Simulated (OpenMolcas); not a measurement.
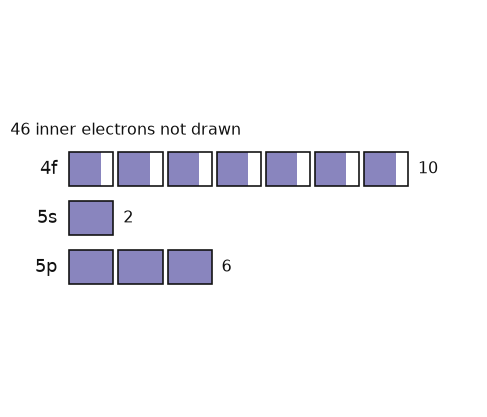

The outer shells of the leading configuration of the lowest level: a box for each of the 2l + 1 orbitals, shaded by the share of the shell that is filled, with the electron count at the right.

## Multiconfigurational calculation for Dy²⁺ (part 1 of 2)

System: Dy²⁺, among 8 point charges of −1.5 e at 2.28 Å, hexagonal bipyramid (D6h), axial distortion 1.11, whose field is part of the energies.
Method: state-averaged CASSCF, active space 10 electrons in the shell 4f, basis ANO-RCC-VDZP, DKH2 scalar Hamiltonian, spin-orbit coupling by RASSI with atomic mean-field integrals (OpenMolcas).

Summary:

| quantity | value |
| --- | --- |
| outcome | converged |
| energy of the lowest spin-free term | −12151.21377 hartree |
| energy of the lowest spin-orbit level | −12151.24343 hartree |
| largest spread among components of a term | 0.1 cm⁻¹ |
| hardware | 1 CPU thread, shared host |
| wall time | 1.7 min |

Notes:

Without dynamic correlation the splittings between terms come out too large, often by 20 to 50 %. Limits: high states of lower spin left out of the spin-orbit mixing; point charges have no covalency; spin-free states above about 44,000 cm⁻¹ are left out of the spin-orbit step.

The input:
```
&GATEWAY
Coord
1

Dy 0.0 0.0 0.0
Basis=ANO-RCC-VDZP
Group=XYZ
NoMove
AngMom=0.0 0.0 0.0
AMFI
XField
4 Angstrom 0
2.280000 0.000000 0.000000 -1.500000
1.140000 1.974538 0.000000 -1.500000
1.140000 -1.974538 0.000000 -1.500000
0.000000 0.000000 2.530800 -1.500000
&SEWARD
&RASSCF
FileOrb=start.orb
Symmetry=1
Spin=5
nActEl=10 0 0
Inactive=15 12
Ras2=0 7
CIRoot=35 35 1
SDav=35
CIMx=300
Iter=120 100
PrWF=0.3
OrbListing=Nothing
MaxOrb=0
>>> COPY $Project.JobIph JOB001
&RASSCF
FileOrb=start.orb
Symmetry=1
Spin=3
nActEl=10 0 0
Inactive=15 12
Ras2=0 7
CIRoot=162 162 1
SDav=210
CIMx=300
Iter=120 100
PrWF=0.3
OrbListing=Nothing
MaxOrb=0
CIOnly
>>> COPY $Project.JobIph JOB002
&RASSCF
FileOrb=start.orb
Symmetry=1
Spin=1
nActEl=10 0 0
Inactive=15 12
Ras2=0 7
CIRoot=162 162 1
SDav=196
CIMx=300
Iter=120 100
PrWF=0.3
OrbListing=Nothing
MaxOrb=0
CIOnly
>>> COPY $Project.JobIph JOB003
&RASSI
NrOfJobIphs=3 33 106 31
1 2 3 4 5 6 7 8 9 10 11 12 13 14 15 16 17 18 19 20 21 22 23 24 25 26 27
28 29 30 31 32 33
1 2 3 4 5 6 7 8 9 10 11 12 13 14 15 16 17 18 19 20 21 22 23 24 25 26 27
28 29 30 31 32 33 34 35 36 37 38 39 40 41 42 43 44 45 46 47 48 49 50 51
52 53 54 55 56 57 58 59 60 61 62 63 64 65 66 67 68 69 70 71 72 73 74 75
76 77 78 79 80 81 82 83 84 85 86 87 88 89 90 91 92 93 94 95 96 97 98 99
100 101 102 103 104 105 106
1 2 3 4 5 6 7 8 9 10 11 12 13 14 15 16 17 18 19 20 21 22 23 24 25 26 27
28 29 30 31
IphNames
JOB001
JOB002
JOB003
EJob
SpinOrbit
DIPRint=1.0
SOCoupling=1000.0
Subsets=2
Property=9
'ANGMOM' 1 'ANGMOM' 2 'ANGMOM' 3 'MLTPL  1' 1 'MLTPL  1' 2 'MLTPL  1' 3
'AMFI' 1 'AMFI' 2 'AMFI' 3
SOProperty=3
'ANGMOM' 1 'ANGMOM' 2 'ANGMOM' 3
```

The file start.orb holds starting orbitals from an earlier step. A driver script formed the levels outside the program, from RASSI's spin-orbit matrix and the active-space energies, averaged over the components of each term or state.

Run as:
```bash
OMP_NUM_THREADS=1 MOLCAS_MEM=2252 MOLCAS_PROJECT=a pymolcas a.inp > a.log  # once for each step of the input, in one work folder
```

The program's output (extracts):
```
--- SEWARD ---
Basis set label: DY.ANO-RCC...7S6P4D2F1G.

      Electronic valence basis set:
      ------------------
      Associated Effective Charge  66.000000 au
      Associated Actual Charge     66.000000 au
      Nuclear Model: Point charge

      Shell  nPrim  nBasis  Cartesian Spherical Contaminant
         s      25       7        X
         p      22       6        X
         d      15       4                 X
         f      11       2                 X
         g       4       1                 X
                  Relativistic Douglas-Kroll-Hess integrals:
                    - DKH order of Hamiltonian: 2
                    - DKH order of Properties : 0
                  Atomic mean-field integrals
--- RASSCF ---
Wave function specifications:
      -----------------------------

      Number of closed shell electrons          54
      Number of electrons in active shells      10
      Max number of holes in RAS1 space          0
      Max nr of electrons in RAS3 space          0
      Number of inactive orbitals               27
      Number of active orbitals                  7
      Number of secondary orbitals              34
      Spin quantum number                      2.0
      State symmetry                             1
Orbital specifications:
      -----------------------

      Symmetry species                           1   2
                                                ag  au
      Frozen orbitals                            0   0
      Inactive orbitals                         15  12
      Active orbitals                            0   7
      RAS1 orbitals                              0   0
      RAS2 orbitals                              0   7
      RAS3 orbitals                              0   0
      Secondary orbitals                        21  13
      Deleted orbitals                           0   0
      Number of basis functions                 36  32
      Number of CSFs                            35
      Number of root(s) required                35
      Iter CI   SX   CI       RASSCF       Energy    max ROT     max BLB   max BLB  Level Ln srch  Step   QN
          iter iter root      energy       change     param      element    value   shift minimum  type update
 Nr of preliminary CI iterations:   1
      Total energies have been shifted. Add               -12000.00 au
        1   1   13    0  -151.11587191    0.00E+00  -3.06E-02   15  28 2 -1.17E-01*  0.19   0.00    SX    NO
        2   1   12    0  -151.11864437   -2.77E-03* -3.30E-02   19  32 2  1.27E-01*  0.00   0.00    SX    NO
        3   1   12    0  -151.10901507    9.63E-03*  3.94E-02   14  27 2 -1.54E-01*  0.22   0.00    SX    NO
        4   1   12    0  -151.10098926    8.03E-03*  4.64E-02   16  29 2  1.78E-01*  0.00   0.00    SX    NO
        5   1   12    0  -151.08330458    1.77E-02*  3.06E-02   14  27 2 -2.14E-01*  0.28   0.45    SX   YES
        6   1   12    0  -151.13414045   -5.08E-02* -5.37E-03   19  32 2  4.16E-02*  0.06   0.84    QN   YES
        7   1   11    0  -151.13609381   -1.95E-03* -1.60E-03   15  28 2 -4.54E-03*  0.10   0.91    QN   YES
        8   1    9    0  -151.13612167   -2.79E-05*  1.86E-04   12  22 2 -2.55E-04*  0.10   1.04    QN   YES
        9   1    8    0  -151.13612186   -1.89E-07*  6.60E-05   16  25 2 -5.63E-05   0.10   1.21    QN   YES
       10   1    6    0  -151.13612187   -1.03E-08*  9.43E-06   16  25 2 -7.27E-06   0.10   1.06    QN   YES
       11   1    5    0  -151.13612187   -1.49E-10  -2.02E-06   16  25 2 -1.37E-06   0.10   1.12    QN   YES
      Convergence after 11 iterations
       12   1    5    0  -151.13612187    9.09E-12  -2.02E-06   12  25 2  1.80E-07   0.10   1.12    QN   YES
      Natural orbitals and occupation numbers for root  1
      sym 2:   1.262641   1.800479   1.165096   1.696783   1.165096   1.696783   1.213121
      Natural orbitals and occupation numbers for root  2
      sym 2:   1.222737   1.777252   1.618099   1.381900   1.040136   1.647570   1.312306
      Natural orbitals and occupation numbers for root  3
      sym 2:   1.419577   1.431580   1.029873   1.824586   1.568417   1.550556   1.175411
::    RASSCF root number  1 Total energy: -12151.21376873
::    RASSCF root number  2 Total energy: -12151.21348618
::    RASSCF root number  3 Total energy: -12151.21348618
::    RASSCF root number  4 Total energy: -12151.21269422
::    RASSCF root number  5 Total energy: -12151.21269422
::    RASSCF root number  6 Total energy: -12151.21190239
::    RASSCF root number  7 Total energy: -12151.21074671
::    RASSCF root number  8 Total energy: -12151.20985735
::    RASSCF root number  9 Total energy: -12151.20985735
::    RASSCF root number 10 Total energy: -12151.20886660
::    RASSCF root number 11 Total energy: -12151.20886660
::    RASSCF root number 12 Total energy: -12151.20862290
::    RASSCF root number 13 Total energy: -12151.20860510
::    RASSCF root number 14 Total energy: -12151.14157574
::    RASSCF root number 15 Total energy: -12151.14104972
::    RASSCF root number 16 Total energy: -12151.13672932
::    RASSCF root number 17 Total energy: -12151.13666860
::    RASSCF root number 18 Total energy: -12151.13666860
::    RASSCF root number 19 Total energy: -12151.13434704
::    RASSCF root number 20 Total energy: -12151.13434704
::    RASSCF root number 21 Total energy: -12151.13339097
::    RASSCF root number 22 Total energy: -12151.09471643
::    RASSCF root number 23 Total energy: -12151.09373860
::    RASSCF root number 24 Total energy: -12151.09338803
::    RASSCF root number 25 Total energy: -12151.09338803
::    RASSCF root number 26 Total energy: -12151.09256142
::    RASSCF root number 27 Total energy: -12151.09256142
::    RASSCF root number 28 Total energy: -12151.09230171
::    RASSCF root number 29 Total energy: -12151.09230171
::    RASSCF root number 30 Total energy: -12151.09200567
--- RASSCF ---
Wave function specifications:
      -----------------------------

      Number of closed shell electrons          54
      Number of electrons in active shells      10
      Max number of holes in RAS1 space          0
      Max nr of electrons in RAS3 space          0
      Number of inactive orbitals               27
      Number of active orbitals                  7
      Number of secondary orbitals              34
      Spin quantum number                      1.0
      State symmetry                             1
Orbital specifications:
      -----------------------

      Symmetry species                           1   2
                                                ag  au
      Frozen orbitals                            0   0
      Inactive orbitals                         15  12
      Active orbitals                            0   7
      RAS1 orbitals                              0   0
      RAS2 orbitals                              0   7
      RAS3 orbitals                              0   0
      Secondary orbitals                        21  13
      Deleted orbitals                           0   0
      Number of basis functions                 36  32
      Number of CSFs                           210
      Number of root(s) required               162
      Iter CI   SX   CI       RASSCF       Energy    max ROT     max BLB   max BLB  Level Ln srch  Step   QN
          iter iter root      energy       change     param      element    value   shift minimum  type update
 Nr of preliminary CI iterations:   1
        1   1    0    0-12151.03519205    0.00E+00   0.00E+00   17  30 2 -9.38E-03*  0.00   0.00    SX    NO
      Natural orbitals and occupation numbers for root  1
      sym 2:   1.395652   1.388920   1.492334   1.435847   1.490637   1.435884   1.360725
      Natural orbitals and occupation numbers for root  2
      sym 2:   1.395652   1.388920   1.490637   1.435880   1.492334   1.435851   1.360725
      Natural orbitals and occupation numbers for root  3
      sym 2:   1.416616   1.536645   1.380977   1.470295   1.380977   1.470295   1.344194
::    RASSCF root number  1 Total energy: -12151.12313724
::    RASSCF root number  2 Total energy: -12151.12313724
::    RASSCF root number  3 Total energy: -12151.12263462
::    RASSCF root number  4 Total energy: -12151.12262079
::    RASSCF root number  5 Total energy: -12151.12241492
::    RASSCF root number  6 Total energy: -12151.12241492
::    RASSCF root number  7 Total energy: -12151.12235237
::    RASSCF root number  8 Total energy: -12151.12235237
::    RASSCF root number  9 Total energy: -12151.12234675
::    RASSCF root number 10 Total energy: -12151.12232555
::    RASSCF root number 11 Total energy: -12151.12232149
::    RASSCF root number 12 Total energy: -12151.12232149
::    RASSCF root number 13 Total energy: -12151.12229697
::    RASSCF root number 14 Total energy: -12151.12229697
::    RASSCF root number 15 Total energy: -12151.12227859
::    RASSCF root number 16 Total energy: -12151.10053583
::    RASSCF root number 17 Total energy: -12151.10045153
::    RASSCF root number 18 Total energy: -12151.10045153
::    RASSCF root number 19 Total energy: -12151.09991699
::    RASSCF root number 20 Total energy: -12151.09991699
::    RASSCF root number 21 Total energy: -12151.09859098
::    RASSCF root number 22 Total energy: -12151.09816864
::    RASSCF root number 23 Total energy: -12151.09614772
::    RASSCF root number 24 Total energy: -12151.09614772
::    RASSCF root number 25 Total energy: -12151.09498256
::    RASSCF root number 26 Total energy: -12151.09498256
::    RASSCF root number 27 Total energy: -12151.09088600
::    RASSCF root number 28 Total energy: -12151.09088600
::    RASSCF root number 29 Total energy: -12151.08991891
::    RASSCF root number 30 Total energy: -12151.08991891
--- RASSCF ---
Wave function specifications:
      -----------------------------

      Number of closed shell electrons          54
      Number of electrons in active shells      10
      Max number of holes in RAS1 space          0
      Max nr of electrons in RAS3 space          0
      Number of inactive orbitals               27
      Number of active orbitals                  7
      Number of secondary orbitals              34
      Spin quantum number                      0.0
      State symmetry                             1
Orbital specifications:
      -----------------------

      Symmetry species                           1   2
                                                ag  au
      Frozen orbitals                            0   0
      Inactive orbitals                         15  12
      Active orbitals                            0   7
      RAS1 orbitals                              0   0
      RAS2 orbitals                              0   7
      RAS3 orbitals                              0   0
      Secondary orbitals                        21  13
      Deleted orbitals                           0   0
      Number of basis functions                 36  32
      Number of CSFs                           196
      Number of root(s) required               162
      Iter CI   SX   CI       RASSCF       Energy    max ROT     max BLB   max BLB  Level Ln srch  Step   QN
          iter iter root      energy       change     param      element    value   shift minimum  type update
 Nr of preliminary CI iterations:   1
        1   1    0    0-12150.96020344    0.00E+00   0.00E+00   17  30 2 -1.56E-02*  0.00   0.00    SX    NO
      Natural orbitals and occupation numbers for root  1
      sym 2:   1.231806   1.513449   1.353212   1.852820   1.353204   1.514755   1.180753
      Natural orbitals and occupation numbers for root  2
      sym 2:   1.231806   1.514755   1.353205   1.852820   1.353212   1.513449   1.180753
      Natural orbitals and occupation numbers for root  3
      sym 2:   1.124444   1.328175   1.794771   1.343207   1.798776   1.343136   1.267492
::    RASSCF root number  1 Total energy: -12151.07227078
::    RASSCF root number  2 Total energy: -12151.07227078
::    RASSCF root number  3 Total energy: -12151.07103988
::    RASSCF root number  4 Total energy: -12151.07103988
::    RASSCF root number  5 Total energy: -12151.06981048
::    RASSCF root number  6 Total energy: -12151.06976296
::    RASSCF root number  7 Total energy: -12151.06857125
::    RASSCF root number  8 Total energy: -12151.06857125
::    RASSCF root number  9 Total energy: -12151.06753640
::    RASSCF root number 10 Total energy: -12151.06753640
::    RASSCF root number 11 Total energy: -12151.06699561
::    RASSCF root number 12 Total energy: -12151.06612419
::    RASSCF root number 13 Total energy: -12151.06585264
::    RASSCF root number 14 Total energy: -12151.06585264
::    RASSCF root number 15 Total energy: -12151.06557566
::    RASSCF root number 16 Total energy: -12151.06557566
::    RASSCF root number 17 Total energy: -12151.06548142
::    RASSCF root number 18 Total energy: -12151.05294146
::    RASSCF root number 19 Total energy: -12151.05294146
::    RASSCF root number 20 Total energy: -12151.05162280
::    RASSCF root number 21 Total energy: -12151.05151120
::    RASSCF root number 22 Total energy: -12151.05151120
::    RASSCF root number 23 Total energy: -12151.04411146
::    RASSCF root number 24 Total energy: -12151.04312936
::    RASSCF root number 25 Total energy: -12151.04312936
::    RASSCF root number 26 Total energy: -12151.04019244
::    RASSCF root number 27 Total energy: -12151.04019244
::    RASSCF root number 28 Total energy: -12151.03747148
::    RASSCF root number 29 Total energy: -12151.03706219
::    RASSCF root number 30 Total energy: -12151.03610667
```

(Continued in part 2.)
